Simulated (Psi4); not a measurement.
**triplet SiO at 3 levels**

We compute a comparison of 3 runs (UB3LYP/6-31G*, UHSE06/def2-TZVPPD, UTPSSh/def2-TZVPPD) of triplet SiO. 

The results are computed with Psi4 1.11.

5 further runs of the same task are left out: 4 that didn't finish, 1 set aside as unsound or not needed.

**What is known from experiment.**

The adiabatic ionisation energy of gaseous SiO is estimated as $11.59 \pm 0.01$ eV from 1+1 REMPI of a laser-ablated plume in a Paul trap, allowing for a lowering of the threshold by the trap field of at most about 17 meV [1]. An earlier photoelectron value, quoted in the same work, is $11.61 \pm 0.01$ eV [1]. The two agree within their uncertainties, though the photoelectron value is reported to disagree with an earlier fit to a Rydberg series [1].

The $A\,^1\Pi \leftarrow X\,^1\Sigma^+$ absorption of SiO in solid neon is a vibrational progression that starts at about 235 nm at 6 K [2] and extends to shorter wavelengths. A very weak progression from laser-vaporised $\mathrm{Mg_2SiO_4}$, also in neon, originates at 234 nm at 6.3 K [3]. In the gas, REMPI places the (5,0) band at 213.977 nm and the (6,0) band at 210.47 nm [1]. These are origins and single vibronic bands, not vertical excitation energies.

The Si–O stretching fundamental in solid neon lies at 1228 $\mathrm{cm^{-1}}$ at 6.3 K [3]; a second study, at 6.5 K, finds 1228.5 $\mathrm{cm^{-1}}$ in one experiment and 1228.0 $\mathrm{cm^{-1}}$ in the others [4]. Anharmonicity puts the harmonic wavenumber of the free molecule roughly 12 $\mathrm{cm^{-1}}$ above its fundamental.

Sources

[1] "IP determination and 1+1 REMPI spectrum of SiO at 210-220 nm with implications for SiO$^{+}$ ion trap loading" (2017, arXiv:1710.08905)
[2] "Formation of silicon oxide grains at low temperature" (2013, arXiv:1312.5517)
[3] "Cold condensation of dust in the ISM" (2015, arXiv:1502.00388)
[4] "Separate silicate and carbonaceous solids formed from mixed atomic and molecular species diffusing in neon ice" (2020, arXiv:2002.10728)

This is context; the session makes no direct comparison.

## 1. Starting point

The species is SiO (2 atoms), meant as a triplet with charge 0. SMILES of the parent species: `O=[Si]`. Geometry: relaxed at PBE0-D4/def2-TZVP. That shape belongs to the parent species and isn't relaxed for this state.

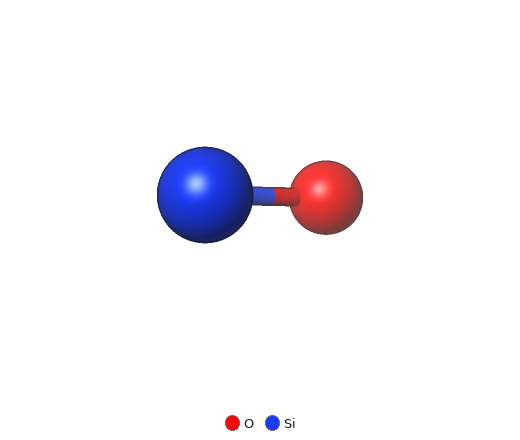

Viewed from a chosen angle; oxygen red, silicon blue.

## 2. Energy and forces at UB3LYP/6-31G(d) (spherical functions) (run 1)

run_ase.py reads:

```python
import numpy as np
from ase.calculators.psi4 import Psi4
from ase import Atoms

a = Atoms(['O', 'Si'], positions=[
    [-0.640700, 0.231500, -0.324000],
    [0.640700, -0.231500, 0.324000],
])
calc = Psi4(atoms=a, method='b3lyp', basis='6-31G*', memory='1600MB', num_threads=1, charge=0, multiplicity=3, label='psi4-calc', reference='uks')
calc.psi4.set_options({'puream': True, 'e_convergence': 1e-09, 'd_convergence': 1e-08, 'scf_type': 'pk', 'dft_radial_points': 99, 'dft_spherical_points': 590, 'maxiter': 100})
a.calc = calc

forces = a.get_forces()
print(f'energy: {a.get_potential_energy():.6f} eV')
print('forces / eV A^-1')
print(np.round(forces, 5))
```

On the command line:

```
$ python run_ase.py
```

psi4-calc.dat:

```text
[...]
  Running in c1 symmetry.
[...]
  Nuclear repulsion =   39.283332351226669
[...]
  Multiplicity = 3
[...]
  Nalpha       = 12
  Nbeta        = 10
[...]
    Number of basis functions: 32
[...]
   @UKS iter   1:  -364.24710457861443   -8.86049e-02   2.55340e-02 ADIIS/DIIS
[...]
   @UKS iter  13:  -364.55883635497582   -1.47793e-12   4.54942e-09 DIIS
[...]
   @S^2 Observed:                2.005303213E+00
[...]
    Orbital Energies [Eh]
    ---------------------
    Alpha Occupied:
       1A    -66.177094     2A    -19.171087     3A     -5.337112
       4A     -3.697006     5A     -3.696247     6A     -3.692618
       7A     -0.988582     8A     -0.489097     9A     -0.370215
      10A     -0.367625    11A     -0.360657    12A     -0.155111
    Alpha Virtual:
      13A     -0.091490    14A      0.027422    15A      0.161688
      16A      0.225367    17A      0.230343    18A      0.353869
      19A      0.541149    20A      0.544516    21A      0.603408
      22A      0.606629    23A      0.844269    24A      0.969680
      25A      0.970093    26A      1.101012    27A      1.379960
[...]
  @UKS Final Energy:  -364.55883635497582
   => Energetics <=
    Nuclear Repulsion Energy =             39.2833323512266688
    One-Electron Energy =                -582.4502789241589653
    Two-Electron Energy =                 202.3836877355749664
    DFT Exchange-Correlation Energy =     -23.7755775176185793
    Empirical Dispersion Energy =           0.0000000000000000
    VV10 Nonlocal Energy =                  0.0000000000000000
    Total Energy =                       -364.5588363549758242
[...]
 Multipole Moments:
 ------------------------------------------------------------------------------------
     Multipole            Electronic (a.u.)      Nuclear  (a.u.)        Total (a.u.)
 ------------------------------------------------------------------------------------
 L = 1.  Multiply by 2.5417464519 to convert [e a0] to [Debye]
 Dipole X            :          0.8332646            0.0062444            0.8395090
 Dipole Y            :         -0.3010781           -0.0022563           -0.3033344
 Dipole Z            :          0.4213793            0.0031578            0.4245371
 Magnitude           :                                                    0.9884426
[...]
  -Total Gradient:
     Atom            X                  Y                   Z
    ------   -----------------  -----------------  -----------------
       1        0.066671233020    -0.024089886756     0.033715435459
       2       -0.066670285682     0.024089544460    -0.033714956391
[...]
```

The script printed:

```text
energy: -9920.151225 eV
forces / eV A^-1
[[-3.42837  1.23875 -1.73372]
 [ 3.42832 -1.23873  1.73369]]
```

Wall time 6.9 s (1 thread of Intel Xeon Platinum 8223CL at 3.00GHz (Skylake/Cascade Lake), shared host); peak memory 0.32 GiB.

## 3. Energy and gradient at UHSE06/def2-TZVPPD (run 2)

input.json reads:

```json
{
  "schema_name": "qcschema_input",
  "schema_version": 1,
  "molecule": {
    "schema_name": "qcschema_molecule",
    "schema_version": 2,
    "symbols": ["O", "Si"],
    "geometry": [-1.21074753, 0.4374716, -0.61227126, 1.21074753, -0.4374716, 0.61227126],
    "molecular_charge": 0,
    "molecular_multiplicity": 3,
    "fix_symmetry": "c1",
    "fix_com": true,
    "fix_orientation": true
  },
  "driver": "gradient",
  "model": {
    "method": "hse06",
    "basis": "def2-TZVPPD"
  },
  "keywords": {
    "reference": "uks",
    "puream": true,
    "e_convergence": 1e-09,
    "d_convergence": 1e-08,
    "scf_type": "pk",
    "dft_radial_points": 99,
    "dft_spherical_points": 590,
    "maxiter": 100,
    "scf_properties": ["DIPOLE", "LOWDIN_CHARGES", "QUADRUPOLE"]
  }
}
```

On the command line:

```
$ psi4 --qcschema input.json -n 1 --memory 1600MB
```

stdout:

```text
[...]
  Running in c1 symmetry.
[...]
  Nuclear repulsion =   39.283332356482084
[...]
  Multiplicity = 3
[...]
  Nalpha       = 12
  Nbeta        = 10
[...]
    Number of basis functions: 88
[...]
   @UKS iter   1:  -364.10435696839181   -9.80309e-02   1.02281e-02 ADIIS/DIIS
[...]
   @UKS iter  14:  -364.43770935059513   -1.93268e-12   6.14927e-09 DIIS
[...]
   @S^2 Observed:                2.008563001E+00
[...]
  @UKS Final Energy:  -364.43770935059513
   => Energetics <=
    Nuclear Repulsion Energy =             39.2833323564820844
    One-Electron Energy =                -582.4539220652711720
    Two-Electron Energy =                 201.2156299182239820
    DFT Exchange-Correlation Energy =     -22.4827495600300686
    Empirical Dispersion Energy =           0.0000000000000000
    VV10 Nonlocal Energy =                  0.0000000000000000
    Total Energy =                       -364.4377093505951848
[...]
 Multipole Moments:
 ------------------------------------------------------------------------------------
     Multipole            Electronic (a.u.)      Nuclear  (a.u.)        Total (a.u.)
 ------------------------------------------------------------------------------------
 L = 1.  Multiply by 2.5417464519 to convert [e a0] to [Debye]
 Dipole X            :         -6.4214381            7.2644852            0.8430471
 Dipole Y            :          2.3202168           -2.6248296           -0.3046128
 Dipole Z            :         -3.2473013            3.6736276            0.4263263
 Magnitude           :                                                    0.9926084
 L = 2.  Multiply by 1.3450342976 to convert [e a0^2] to [Debye ang]
 Quadrupole XX       :        -45.8305223           32.2500108          -13.5805115
 Quadrupole XY       :         11.6268204          -11.6526885           -0.0258681
[...]
  -Total Gradient:
     Atom            X                  Y                   Z
    ------   -----------------  -----------------  -----------------
       1        0.040895374836    -0.014776462163     0.020680663852
       2       -0.040905017436     0.014779946261    -0.020685540083
[...]
```

The result, in JSON:

```text
{
 "driver": "gradient",
 "model": {
  "method": "hse06",
  "basis": "def2-TZVPPD"
 },
 "success": true,
 "return_result": [0.040895374836016796, -0.014776462163245768, 0.020680663852365846, -0.04090501743632605, 0.014779946260957674, -0.020685540083243192],
 "properties": {
  "calcinfo_nbasis": 88,
  "calcinfo_nmo": 88,
  "calcinfo_nalpha": 12,
  "calcinfo_nbeta": 10,
  "calcinfo_natom": 2,
  "nuclear_repulsion_energy": 39.283332356482084,
  "return_energy": -364.4377093505951,
  "return_gradient": [0.040895374836016796, -0.014776462163245768, 0.020680663852365846, -0.04090501743632605, 0.014779946260957674, -0.020685540083243192],
  "scf_one_electron_energy": -582.4539220652712,
  "scf_two_electron_energy": 201.21562991822398,
  "scf_xc_energy": -22.48274956003007,
  "scf_dipole_moment": [0.8430471080500386, -0.30461277590195257, 0.42632630068363175],
  "scf_total_energy": -364.4377093505951,
  "scf_total_gradient": [0.040895374836016796, -0.014776462163245768, 0.020680663852365846, -0.04090501743632605, 0.014779946260957674, -0.020685540083243192],
  "scf_iterations": 14
 }
}
```

Wall time 29 s (1 thread of Intel Xeon Platinum 8223CL at 3.00GHz (Skylake/Cascade Lake), shared host); peak memory 0.65 GiB.

## 4. Energy and gradient at UTPSSh/def2-TZVPPD (run 3)

osi.xyz reads:

```xyz
2
OSi
O     -0.640700     0.231500    -0.324000
Si     0.640700    -0.231500     0.324000
```

job.py reads:

```python
import psi4

psi4.set_memory('1600 MB')
psi4.set_num_threads(1)
psi4.set_output_file('output.dat', False)

with open('osi.xyz') as f:
    atoms = ''.join(f.readlines()[2:])
mol = psi4.geometry('0 3\n' + atoms + 'symmetry c1')

options = {'basis': 'def2-TZVPPD', 'reference': 'uks', 'puream': True, 'e_convergence': 1e-09, 'd_convergence': 1e-08, 'scf_type': 'pk', 'dft_radial_points': 99, 'dft_spherical_points': 590, 'maxiter': 100}
psi4.set_options(options)

E, wfn = psi4.gradient('tpssh', return_wfn=True)
psi4.oeprop(wfn, 'LOWDIN_CHARGES', 'DIPOLE', 'WIBERG_LOWDIN_INDICES', title='TPSSH')
print('gradient / Eh bohr^-1')
print(E.np.round(6))
print(f'energy = {wfn.energy():.10f} Eh')
for k, v in sorted(psi4.core.scalar_variables().items()):
    print(f'{k:45s} {v:18.10f}')
```

On the command line:

```
$ python job.py
```

output.dat:

```text
[...]
  Running in c1 symmetry.
[...]
  Nuclear repulsion =   39.283332351226669
[...]
  Multiplicity = 3
[...]
  Nalpha       = 12
  Nbeta        = 10
[...]
    Number of basis functions: 88
[...]
   @UKS iter   1:  -364.27435750822110   -5.60190e-02   1.06644e-02 DIIS/ADIIS
[...]
   @UKS iter  13:  -364.63293181388957   -3.52998e-11   6.39141e-09 DIIS
[...]
   @S^2 Observed:                2.007691431E+00
[...]
    Orbital Energies [Eh]
    ---------------------
    Alpha Occupied:
       1A    -66.052861     2A    -19.079560     3A     -5.280433
       4A     -3.630076     5A     -3.628803     6A     -3.625694
       7A     -0.966006     8A     -0.474232     9A     -0.358667
      10A     -0.352810    11A     -0.346250    12A     -0.163651
    Alpha Virtual:
      13A     -0.118615    14A     -0.013651    15A      0.012053
      16A      0.070740    17A      0.073080    18A      0.080582
      19A      0.082602    20A      0.083654    21A      0.110783
      22A      0.112140    23A      0.147663    24A      0.224588
      25A      0.252905    26A      0.255748    27A      0.257396
[...]
  @UKS Final Energy:  -364.63293181388957
   => Energetics <=
    Nuclear Repulsion Energy =             39.2833323512266688
    One-Electron Energy =                -582.4772703735601453
    Two-Electron Energy =                 205.1881151715890041
    DFT Exchange-Correlation Energy =     -26.6271089631451581
    Empirical Dispersion Energy =           0.0000000000000000
    VV10 Nonlocal Energy =                  0.0000000000000000
    Total Energy =                       -364.6329318138895701
[...]
  -Total Gradient:
     Atom            X                  Y                   Z
    ------   -----------------  -----------------  -----------------
       1        0.000000000000     0.000000000000     0.054210936983
       2       -0.000000000001    -0.000000000000    -0.054212980099
[...]
 Multipole Moments:
 ------------------------------------------------------------------------------------
     Multipole            Electronic (a.u.)      Nuclear  (a.u.)        Total (a.u.)
 ------------------------------------------------------------------------------------
 L = 1.  Multiply by 2.5417464519 to convert [e a0] to [Debye]
 Dipole X            :         -0.0000000            0.0000000           -0.0000000
 Dipole Y            :         -0.0000000            0.0000000           -0.0000000
 Dipole Z            :          0.9480216            0.0073522            0.9553738
 Magnitude           :                                                    0.9553738
[...]
```

The script printed:

```text
gradient / Eh bohr^-1
[[ 0.        0.        0.054211]
 [-0.       -0.       -0.054213]]
energy = -364.6329318139 Eh
CURRENT ENERGY                                   -364.6329318139
CURRENT REFERENCE ENERGY                         -364.6329318139
DD SOLVATION ENERGY                                 0.0000000000
DFT FUNCTIONAL TOTAL ENERGY                      -364.6329318139
DFT TOTAL ENERGY                                 -364.6329318139
DFT VV10 ENERGY                                     0.0000000000
DFT XC ENERGY                                     -26.6271089631
GRID ELECTRONS ALPHA                               11.9999999920
GRID ELECTRONS BETA                                 9.9999999932
GRID ELECTRONS TOTAL                               21.9999999851
NUCLEAR REPULSION ENERGY                           39.2833323512
ONE-ELECTRON ENERGY                              -582.4772703736
PCM POLARIZATION ENERGY                             0.0000000000
PE ENERGY                                           0.0000000000
SCF ITERATION ENERGY                             -364.6329318139
SCF ITERATIONS                                     13.0000000000
SCF TOTAL ENERGY                                 -364.6329318139
TWO-ELECTRON ENERGY                               205.1881151716
XC GRID RADIAL POINTS                              99.0000000000
XC GRID SPHERICAL POINTS                          590.0000000000
XC GRID TOTAL POINTS                           113634.0000000000
```

Run time: 28 s. Hardware: 1 thread of Intel Xeon Platinum 8223CL at 3.00GHz (Skylake/Cascade Lake), shared host; peak memory 0.98 GiB.

## 5. All runs side by side

```tsv
run	level	energy (Eh)	dipole moment (D)	HOMO energy (eV)	⟨S²⟩	wall time
1	UB3LYP/6-31G* (spherical functions)	-364.558836	2.51	-4.22	2.005	6.9 s
2	UHSE06/def2-TZVPPD	-364.437709	2.52	-4.58	2.009	29 s
3	UTPSSh/def2-TZVPPD	-364.632932	2.43	-4.45	2.008	28 s
```

## 6. Summary of results

```
                                 quantity          value
                      run 3: total energy  -364.63293 Eh
                     run 3: dipole moment         2.43 D
run 3: HOMO energy (highest over α and β)       -4.45 eV
                              run 3: ⟨S²⟩          2.008
          run 3: largest force on an atom     2.788 eV/Å
```

In words: The dipole moment (its size) runs from 2.43 D (UTPSSh/def2-TZVPPD) to 2.52 D (UHSE06/def2-TZVPPD). Totals of different functionals can't be ranked against each other. All runs together took 63 s, the longest 29 s.
